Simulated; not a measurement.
# Vibrational spectrum of crystalline La₃Al

La₃Al (space group Pm3̄m, No. 221); a = 4.884 Å. The phonons were computed with PBEsol by density-functional perturbation theory on 2 × 2 × 2 wavevectors, at the computed lattice constants.

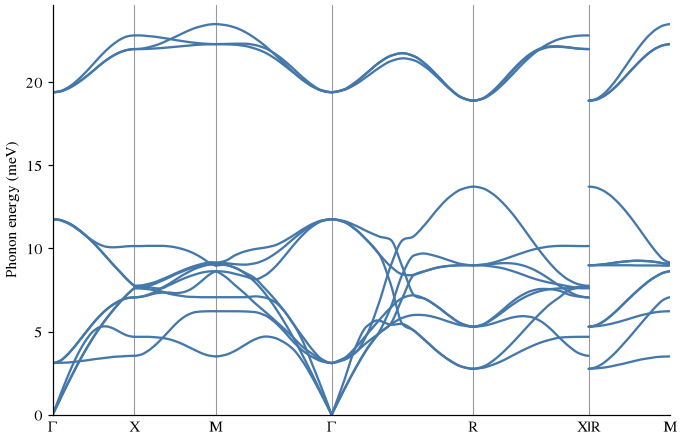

With four atoms in the primitive cell there are 12 branches, three of them acoustic. The top of the dispersion is 23.5 meV, reached at M. A gap from 13.7 to 18.9 meV parts the lower 9 branches from the upper 3 on these lines.

The run says nothing on whether this crystal structure is the stable one.

The run (DFPT phonons, PBEsol, La3Al, 4 atoms, k-mesh 8×8×8, cutoff 420 eV, q-mesh 2×2×2) took 4.9 min on 2 threads of Intel Xeon Platinum 8488C (Sapphire Rapids), shared host.
